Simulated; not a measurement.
**Single-point calculation, with input and output: MgGe$_{7}$Sb$_{16}$Te$_{32}$ (charge −1) (part 1 of 3)**

MgGe$_{7}$Sb$_{16}$Te$_{32}$ (defect cell, 56 atoms in the cell, total charge −1), computed with DFT PBE, scalar-relativistic, plane waves, PAW, spin-polarised.

The structure derives from a Materials Project entry.

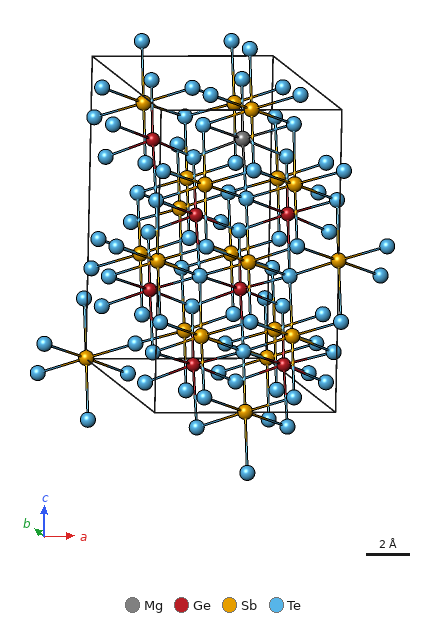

**Figure 1.** The input geometry (ball-and-stick view of the cell of the calculation, seen slightly off an axis; bonded neighbours outside the cell are drawn too). An atom can appear more than once, as a periodic image.

The input
```yaml
crystal:
  lattice:
    - [8.61892, 0.0, -1.0e-06]
    - [-2.15473, -1.244034, -13.897081]
    - [0.0, 14.928408, -1.0e-06]
  atoms:
    - { symbol: Mg, position: [0.567007298, 0.2927058316, 0.8524102607], spin: 0.2 }
    - { symbol: Ge, position: [0.3158656543, 0.2888242458, 0.6017849519] }
    - { symbol: Ge, position: [0.0696824202, 0.2871847774, 0.3548166057] }
    - { symbol: Ge, position: [0.8197670813, 0.2898812587, 0.1059499788] }
    - { symbol: Ge, position: [0.0681240697, 0.2878925477, 0.851245391] }
    - { symbol: Ge, position: [0.8241677119, 0.2888079507, 0.6043047778] }
    - { symbol: Ge, position: [0.5709207336, 0.2894534885, 0.3567256744] }
    - { symbol: Ge, position: [0.3186887596, 0.288594868, 0.1070056606] }
    - { symbol: Sb, position: [0.6821489743, 0.7184117507, 0.8946773899] }
    - { symbol: Sb, position: [0.4305011527, 0.7227508955, 0.6458013381] }
    - { symbol: Sb, position: [0.1796796861, 0.7189657431, 0.3968537441] }
    - { symbol: Sb, position: [0.9327352081, 0.720959075, 0.1449620023] }
    - { symbol: Sb, position: [0.1817755688, 0.7222327347, 0.8949377468] }
    - { symbol: Sb, position: [0.9303005781, 0.7173111136, 0.6455526408] }
    - { symbol: Sb, position: [0.6835201434, 0.7243083173, 0.3965115634] }
    - { symbol: Sb, position: [0.4300446969, 0.7107603549, 0.1441971179] }
    - { symbol: Sb, position: [0.254262464, 0.007679403, 0.7524404468] }
    - { symbol: Sb, position: [0.002751416, 0.010011858, 0.4998794891] }
    - { symbol: Sb, position: [0.7546107046, 0.0080665683, 0.2509192782] }
    - { symbol: Sb, position: [0.5047970238, 0.0117244334, -0.0001073302] }
    - { symbol: Sb, position: [0.7525880429, 0.0122740553, 0.7516302331] }
    - { symbol: Sb, position: [0.5013654013, 0.0005088211, 0.496472038] }
    - { symbol: Sb, position: [0.2529625363, 0.0120221203, 0.2503900188] }
    - { symbol: Sb, position: [0.0005705321, -0.0031772757, 0.0028445525] }
    - { symbol: Te, position: [0.3338948862, 0.3873769531, 0.7750532592], spin: 0.2 }
    - { symbol: Te, position: [0.0945388246, 0.3901651345, 0.5271905805] }
    - { symbol: Te, position: [0.8454336285, 0.3896968762, 0.2824238902] }
    - { symbol: Te, position: [0.5930550657, 0.3865875925, 0.0334178305], spin: 0.2 }
    - { symbol: Te, position: [0.849109577, 0.3877279385, 0.776689999], spin: 0.2 }
    - { symbol: Te, position: [0.5954041375, 0.3896168805, 0.5320294722] }
    - { symbol: Te, position: [0.3442085309, 0.3886927069, 0.2819090697] }
    - { symbol: Te, position: [0.0935075004, 0.3884324443, 0.0298517717] }
    - { symbol: Te, position: [0.9026875219, 0.5984531811, 0.9679329305] }
    - { symbol: Te, position: [0.6486761658, 0.5964360878, 0.7187870745] }
    - { symbol: Te, position: [0.4023731239, 0.6001328525, 0.4700232058] }
    - { symbol: Te, position: [0.1493838244, 0.5952960517, 0.2178820074] }
    - { symbol: Te, position: [0.4005000592, 0.594728278, 0.9673811015] }
    - { symbol: Te, position: [0.1512610689, 0.5997987424, 0.7179391002] }
    - { symbol: Te, position: [0.8995205103, 0.5971054703, 0.467429234] }
    - { symbol: Te, position: [0.6543456546, 0.5974992203, 0.2188386891] }
    - { symbol: Te, position: [0.4680111221, 0.8675016431, 0.8238234878] }
    - { symbol: Te, position: [0.2144195647, 0.8654763854, 0.5723859802] }
    - { symbol: Te, position: [0.9685250472, 0.8672845314, 0.3225508031] }
    - { symbol: Te, position: [0.7169935071, 0.8660715241, 0.0734151573] }
    - { symbol: Te, position: [0.9659608576, 0.8645905219, 0.8223381512] }
    - { symbol: Te, position: [0.7174263844, 0.8677492376, 0.5726566767] }
    - { symbol: Te, position: [0.4673599509, 0.8671975698, 0.3231740968] }
    - { symbol: Te, position: [0.2206881475, 0.8664746149, 0.0736727464] }
    - { symbol: Te, position: [0.7867825124, 0.1323725169, 0.9293210051] }
    - { symbol: Te, position: [0.5330069781, 0.1339705352, 0.6833331311] }
    - { symbol: Te, position: [0.2840611696, 0.1319457973, 0.4282402913] }
    - { symbol: Te, position: [0.0329927278, 0.130696008, 0.1756412041] }
    - { symbol: Te, position: [0.2852998947, 0.132022342, 0.927260226] }
    - { symbol: Te, position: [0.0345265406, 0.1322834774, 0.6779811262] }
    - { symbol: Te, position: [0.780943426, 0.1312770742, 0.4271797568] }
    - { symbol: Te, position: [0.5345995542, 0.1329605313, 0.1779644979] }
magnetization:
  spin_polarized: true
total_charge: -1
basis:
  ecutwfc: 420
  fft_grid_basis: typed
kpoints:
  mp_grid: { grid: [2, 1, 1] }
hamiltonian:
  xc: pbe
  pseudopotentials: { kind: paw }
scf:
  occupations: { method: gaussian, width: 0.05 }
output:
  forces: true
  stress: false
  eigenvalues: true
  bader: true
  write_density: true
  volumetric_format: npy
  populations: true
```

Launched with:
```bash
dft run input.yaml --threads 8 --pin off --max-ram 16384MiB --backend cpu --events-out ev --progress --plain --runs-dir out
```

What the program printed
```
Engine: dft, x86_64-unknown-linux-gnu
Pseudopotentials: kind: paw
Pseudopotential: Mg, paw, valence charge 10, recommended cutoff 420 eV (normal), Mg.paw
Pseudopotential: Ge, paw, valence charge 14, recommended cutoff 420 eV (normal), Ge.paw
Pseudopotential: Sb, paw, valence charge 15, recommended cutoff 420 eV (normal), Sb.paw
Pseudopotential: Te, paw, valence charge 16, recommended cutoff 420 eV (normal), Te.paw
Functional definition: PBE
  parameter kappa = 0.804
  parameter beta = 0.06672455060314922
  exchange = pbe_x(kappa = kappa, mu = beta*pi^2/3)
  correlation = pbe_c(beta = beta)
Crystal: 56 atoms, lattice volume = 1788.092 Å³
Basis set: ecut = 420 eV, 34933 PW (Γ), exchange–correlation on 120×192×200 points (8 copies of the dense FFT grid, shifted against one another)
Bands: 518, of which v1, the nominal top of the filled ones, is band 431 counted from 1 (430 counted from 0)
Symmetry: 1 space group operations
Space group: P1 (ITA 1), of the structure as read, at distance tolerance 1.2e-4 Å
Magnetic group: BNS 1.1 (UNI 1), of the structure as read, at distance tolerance 1.2e-4 Å
k-points: 2
Non-local potential: Mg, projectors of the file, l = 0: 3, l = 1: 2, l = 2: 1
Non-local potential: Ge, projectors of the file, l = 0: 2, l = 1: 2, l = 2: 3, l = 3: 1
Non-local potential: Sb, projectors of the file, l = 0: 2, l = 1: 2, l = 2: 2, l = 3: 2
Non-local potential: Te, projectors of the file, l = 0: 2, l = 1: 2, l = 2: 2, l = 3: 2
PAW form: soft (Blöchl's): semilocal exchange-correlation on the pseudo side does not see the compensation charge
PAW one-centre angular grid: Mg, 110 points (default); XC on 64 Gauss nodes
PAW one-centre angular grid: Ge, 590 points (default); XC on 64 Gauss nodes
PAW one-centre angular grid: Sb, 590 points (default); XC on 64 Gauss nodes
PAW one-centre angular grid: Te, 590 points (default); XC on 64 Gauss nodes
Initial density: superposition of atomic densities (chi_scale 0.1, normalization cell, long waves kept (reshape's long-wave potential 0.25 eV rms))
Starting moments: Σ|m| = 0.8 μB on 4 of 56 sites
Initial wavefunctions: pseudopotential atomic-orbital guess
Functional: x = pbe(κ = 0.804, μ = 0.2195149727645171), c = pbe(β = 0.06672455060314922)
SCF iter   1: F=—  HF=-359101.299013 eV  |F-HF|=—  |Δ(HF+E_count)|=         —  Δρ=1.02e-2 (↑9.01e-3 ↓1.02e-2)  dr2=3.50e1  dr2_m=1.62e-1  M=0.070 μB ∫|m|=0.117 μB  β_m=0.30  ethr=3.10e-3  ⟨swp⟩=6.0  Hψ=8492  notcnv=0  defer=45
preconditioner: auto → Resta (q_TF=auto, 2.415 Å⁻¹)  ε∞=4.5  [insulator: Δε(μ)=0.061 eV  Ē_g=8.210 eV  σ=0.050 eV  W_gap=0.61  n_scr=430 (ndim 8)  ℏωp=15.3 eV  f_vac=0.008  D(μ)=16.42/eV (n_scr^D=62)  ε∞_Penn≈4.5]
spin=Collinear: Resta preconditioning applied to the charge; magnetization (m = ρ↑ − ρ↓) channel mixes plain (no charge-response kernel on spin).
SCF iter   2: F=—  HF=-359097.959009 eV  |F-HF|=—  |Δ(HF+E_count)|=    3.34e0  Δρ=6.78e-3 (↑6.17e-3 ↓6.78e-3)  dr2=4.73e0  dr2_m=8.11e-2  M=0.026 μB ∫|m|=0.074 μB  β_m=0.30  ethr=3.10e-3  ⟨swp⟩=2.0  Hψ=2426  notcnv=0  defer=290
SCF iter   3: F=—  HF=-359097.358908 eV  |F-HF|=—  |Δ(HF+E_count)|=   6.00e-1  Δρ=4.36e-3 (↑4.07e-3 ↓4.36e-3)  dr2=1.37e0  dr2_m=3.98e-2  M=0.027 μB ∫|m|=0.063 μB  β_m=0.30  ethr=5.49e-4  ⟨swp⟩=2.5  Hψ=2174  notcnv=0  defer=302
SCF iter   4: F=—  HF=-359097.213752 eV  |F-HF|=—  |Δ(HF+E_count)|=   1.45e-1  Δρ=1.83e-3 (↑1.82e-3 ↓1.83e-3)  dr2=1.67e-1  dr2_m=2.02e-2  M=0.025 μB ∫|m|=0.052 μB  β_m=0.30  ethr=1.59e-4  ⟨swp⟩=3.5  Hψ=3582  notcnv=0  defer=302
SCF iter   5: F=—  HF=-359097.217405 eV  |F-HF|=—  |Δ(HF+E_count)|=   3.65e-3  Δρ=9.61e-4 (↑9.61e-4 ↓9.59e-4)  dr2=2.68e-2  dr2_m=1.01e-2  M=0.021 μB ∫|m|=0.043 μB  β_m=0.30  ethr=1.94e-5  ⟨swp⟩=2.5  Hψ=3830  notcnv=0  defer=298
SCF iter   6: F=—  HF=-359097.223429 eV  |F-HF|=—  |Δ(HF+E_count)|=   6.02e-3  Δρ=6.00e-4 (↑6.00e-4 ↓5.98e-4)  dr2=5.02e-3  dr2_m=5.04e-3  M=0.018 μB ∫|m|=0.036 μB  β_m=0.30  ethr=3.11e-6  ⟨swp⟩=2.0  Hψ=3498  notcnv=0  defer=298
SCF iter   7: F=—  HF=-359097.225100 eV  |F-HF|=—  |Δ(HF+E_count)|=   1.67e-3  Δρ=4.12e-4 (↑4.12e-4 ↓4.02e-4)  dr2=1.16e-3  dr2_m=2.52e-3  M=0.015 μB ∫|m|=0.030 μB  β_m=0.30  ethr=5.84e-7  ⟨swp⟩=2.0  Hψ=2880  notcnv=0  defer=298
Mixer restart at iter 7: flushing history
spin-set hold released at iteration 7 (site moments contracting): the magnetisation degrees of freedom join the quasi-Newton model from the next iteration; the mixer history was flushed
SCF iter   8: F=—  HF=-359097.225548 eV  |F-HF|=—  |Δ(HF+E_count)|=   4.48e-4  Δρ=2.95e-4 (↑2.95e-4 ↓2.85e-4)  dr2=7.01e-4  dr2_m=1.26e-3  M=0.013 μB ∫|m|=0.025 μB  β_m=0.65  ethr=1.35e-7  ⟨swp⟩=1.8  Hψ=1780  notcnv=0  defer=298
SCF iter   9: F=—  HF=-359097.226385 eV  |F-HF|=—  |Δ(HF+E_count)|=   8.37e-4  Δρ=2.86e-5 (↑2.86e-5 ↓2.72e-5)  dr2=3.86e-4  dr2_m=7.54e-7  M=0.006 μB ∫|m|=0.010 μB  β_m=0.62  ethr=8.14e-8  ⟨swp⟩=2.0  Hψ=3498  notcnv=0  defer=298
SCF iter  10: F=—  HF=-359097.226385 eV  |F-HF|=—  |Δ(HF+E_count)|=   4.40e-7  Δρ=1.90e-5 (↑1.83e-5 ↓1.90e-5)  dr2=5.49e-5  dr2_m=8.38e-7  M=0.005 μB ∫|m|=0.008 μB  β_m=0.81  ethr=4.49e-8  ⟨swp⟩=2.0  Hψ=2102  notcnv=0  defer=298
SCF iter  11: F=—  HF=-359097.226160 eV  |F-HF|=—  |Δ(HF+E_count)|=   2.25e-4  Δρ=9.20e-6 (↑9.17e-6 ↓9.20e-6)  dr2=3.35e-5  dr2_m=8.92e-8  M=0.003 μB ∫|m|=0.005 μB  β_m=0.80  ethr=6.38e-9  ⟨swp⟩=2.0  Hψ=2654  notcnv=0  defer=298
SCF iter  12: F=—  HF=-359097.226168 eV  |F-HF|=—  |Δ(HF+E_count)|=   8.09e-6  Δρ=3.62e-6 (↑3.34e-6 ↓3.62e-6)  dr2=8.06e-6  dr2_m=1.76e-8  M=0.002 μB ∫|m|=0.002 μB  β_m=0.69  ethr=3.89e-9  ⟨swp⟩=2.0  Hψ=2168  notcnv=0  defer=298
SCF iter  13: F=—  HF=-359097.226168 eV  |F-HF|=—  |Δ(HF+E_count)|=   4.41e-7  Δρ=1.49e-6 (↑1.49e-6 ↓1.44e-6)  dr2=9.89e-7  dr2_m=9.42e-9  M=0.001 μB ∫|m|=0.002 μB  β_m=0.63  ethr=9.36e-10  ⟨swp⟩=2.0  Hψ=2124  notcnv=0  defer=298
SCF iter  14: F=—  HF=-359097.226168 eV  |F-HF|=—  |Δ(HF+E_count)|=   9.77e-8  Δρ=8.10e-7 (↑8.10e-7 ↓7.74e-7)  dr2=4.29e-8  dr2_m=5.17e-9  M=0.001 μB ∫|m|=0.001 μB  β_m=0.73  ethr=1.16e-11  ⟨swp⟩=11.5  Hψ=12310  notcnv=0
SCF iter  15: F=—  HF=-359097.226168 eV  |F-HF|=—  |Δ(HF+E_count)|=   6.75e-8  Δρ=4.55e-7 (↑4.39e-7 ↓4.55e-7)  dr2=2.02e-8  dr2_m=1.98e-9  M=0.001 μB ∫|m|=0.001 μB  β_m=0.86  ethr=4.98e-12  ⟨swp⟩=3.0  Hψ=4412  notcnv=0
SCF iter  16: F=-359097.226168 eV  HF=-359097.226168 eV  |F-HF|=3.48e-8  |Δ(HF+E_count)|=   2.74e-8  Δρ=2.67e-7 (↑2.56e-7 ↓2.67e-7)  dr2=4.06e-8  dr2_m=5.39e-10  M=0.000 μB ∫|m|=0.000 μB  ethr=2.34e-12  ⟨swp⟩=3.0  Hψ=4391  notcnv=0
SCF 1 converged in 16 iterations: F = -359097.226168 eV  dr2 = 4.06e-8
  greatest PAW one-centre occupation: 1.000 electrons in one spin orbital (limit 2), on the Mg atom at site 0 (counted from 0), in its partial waves of l = 0
```

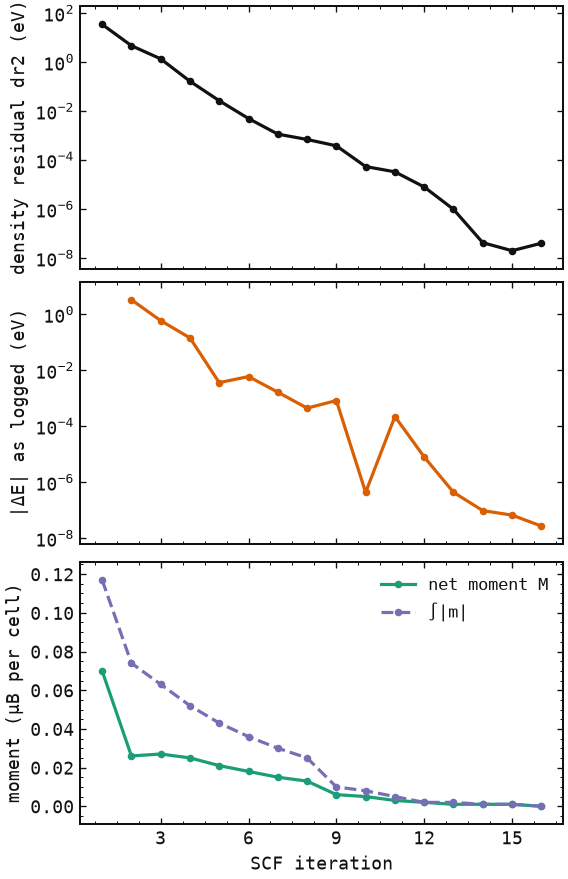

**Figure 2.** Convergence of the self-consistent field: density residual dr2, size of the energy change and magnetic moment against the SCF iteration. The residual comes down, with one marked jump up, by a factor of about 2, at step 16. The net moment stays at 0.0 μB per cell, and ∫|m| falls to zero.

```
WARN: the starting moments were not kept: the SCF closed with an absolute magnetisation of 4.8e-4 μB, where they sum to 0.8 μB in size (4 sites). That is at most 0.1 of that sum. Measured as dr2_m measures the in/out step, that magnetisation stands 1.4e-9 eV from none, at or under the dr2_threshold of 1.0e-7 eV: it is no larger than a step whose dr2_m would equal this threshold. The system may hold no moment; this SCF shows only that its start led to no more than that. To try another start: raise the starting moments (crystal.atoms[].spin, magnetization.per_species, magnetization.initial_magnetization, or on a non-collinear deck that types none of these the spinor_matrix: blocks that start its atoms; where the total moment is fixed, keep their sum and leave initial_magnetization as it is; typed ones take the place of any that the run laid by itself, positive ones on a crystal's lanthanoids without a Hubbard term where scf.initial_density.shell_occupations: [] is typed) or, if the notice of its spin-set hold's release reads "site moments contracting" or "site moments show no strong build", lengthen the hold (scf.mixing.spin_hold: { on: { confirm: 4 } }). Each may lead to a state that holds a moment. A second SCF, from the converged charge density, with the starting moments and any scf.initial_density.shell_occupations laid on it anew, would have followed, and was not run: the deck does not ask for one (magnetization.retry_lost_moments is false, the default). To let it run, set magnetization.retry_lost_moments: true and run the deck again, where that key's refused combinations let it; where memory then withholds it, that run's warning says so.
SCF converged after 16 iterations
Magnetization: 0.0004 μB (430.5002 up, 430.4998 down)
Absolute magnetization: 0.0005 μB (∫|ρ↑−ρ↓|, with the PAW one-centre terms)
Spin contamination: 0.0000 ħ² per cell (⟨S²⟩ above its minimum at these occupations)
Per-site moments (μB) at R_I (Å): [(7.234258835235634e-6, 1.1847112101774917), (2.2284381485744777e-6, 1.163104857936435), (1.6277820232829647e-6, 1.1686918774161579), (2.6655562714219823e-6, 1.1615758579715771), (2.74851938494319e-6, 1.1530113590863609), (1.9450139990142705e-6, 1.1589818136538397), (1.1275639243357425e-6, 1.1729642877335331), (1.9000225114296713e-6, 1.1654136594678088), (2.911750397946581e-6, 1.2365536095238974), (2.089611056385872e-6, 1.2383759645998975), (3.0966367290464876e-6, 1.2341894318598243), (1.7567243809166393e-6, 1.2425616010044669), (1.9771885859690623e-6, 1.2429816363324897), (9.81158855431508e-6, 1.2255790651211662), (2.3328321096962677e-6, 1.2489560066694236), (1.184112717270039e-5, 1.2232204077901612), (1.480559421773509e-6, 1.23842678896837), (3.0723694488313435e-6, 1.2399880243379258), (1.0674602529132276e-5, 1.2425685973226084), (2.3608209268771414e-6, 1.2336753573194732), (2.588826350530906e-6, 1.2288380398059247), (1.8875908044218073e-5, 1.2554878853950453), (5.1565441535758935e-6, 1.2337704704151522), (2.0899437563201195e-5, 1.2568795168218188), (1.633462142221358e-6, 1.1530113590863609), (2.0536616255487087e-6, 1.1686918774161579), (4.845035639182467e-6, 1.1729642877335331), (1.114215073580558e-6, 1.1615758579715771), (-2.3738461661468484e-7, 1.1577435978221953), (2.970063080455043e-6, 1.1760774501292894), (2.0814857703301435e-6, 1.172306892549415), (2.70617501254514e-6, 1.1717804845367283), (2.4609974322405186e-6, 1.2365536095238974), (1.0519249975891653e-5, 1.2371438693093064), (3.0808745667809524e-6, 1.2373385768589715), (6.051260057446615e-6, 1.2258400517707275), (7.171571456192872e-6, 1.2255064042440469), (4.0245593024593955e-6, 1.2255790651211662), (1.0021810372918739e-5, 1.2341894318598243), (2.0906352524223166e-6, 1.2232204077901612), (-3.4913716305344306e-7, 1.299914228132397), (-9.117994311416005e-7, 1.302922835807928), (-9.153430380698788e-7, 1.303547373155192), (1.6469640294374601e-7, 1.2685106375766968), (-1.6318604975901805e-6, 1.2899367679363762), (-5.580721188907625e-7, 1.2857453422345442), (2.303192488157166e-6, 1.2575906248208093), (-1.0039741890604647e-6, 1.2722430040095558), (-1.2282883978918775e-6, 1.2354838443531553), (-1.351057625830239e-6, 1.2288380398059247), (-1.9488633731922677e-6, 1.2399880243379258), (-7.771299984190122e-7, 1.2337704704151522), (-4.6738106002378117e-7, 1.2336753573194732), (-6.319902944004024e-7, 1.2413404396093037), (-1.188958617418907e-6, 1.2425685973226084), (-1.4599538144172984e-6, 1.2400260204572646)]
Free energy (F): -359097.226168 eV
Harris-Foulkes:  -359097.226168 eV  (|F-HF|=3.48e-8)
Internal energy: -359097.198702 eV  (E = F + TS)
E sigma→0 (E₀):  -359097.212435 eV
Entropy (-TS):   -0.027466 eV (-0.490 meV/atom)
Fermi energy:    9.111401 eV
--- Per-component energies (eV) ---
  E_band       = -12790.141371
  E_kinetic    = 9907.628245
  E_local      = -86985.121799  (includes V_loc(G=0)·N_el)
  E_nonlocal   = -1154.856371
  E_hartree    = 46489.215623
  E_xc         = -6746.475180
  E_vxc        = -5352.891479  (∫ρ·V_xc dr)
  E_paw        = -236774.095960  (= ΣΔE_a)
  E_vpaw       = -22183.329452  (= ΣTr[D̂ρ^β])
  E_aug_tail   = -0.003660  (compensation charges beyond the density's cutoff)
  E_ewald      = -83833.489600
  E_smearing   = -0.027466  (= −TS)
  E_closure    = 0.000000  (closes the sum)
  E_deformation_potential = -13.572953  (in the stress; not in F)
  Σ components = -359097.226168   (vs F -359097.226168, Δ=0.00e0)
```

The run behind this (56 atoms in its input) took 81 s on 8 threads of Intel Xeon 6975P-C (Granite Rapids), with a peak memory of 12 GiB. The host was shared, so the time is rough. The program was a development build.
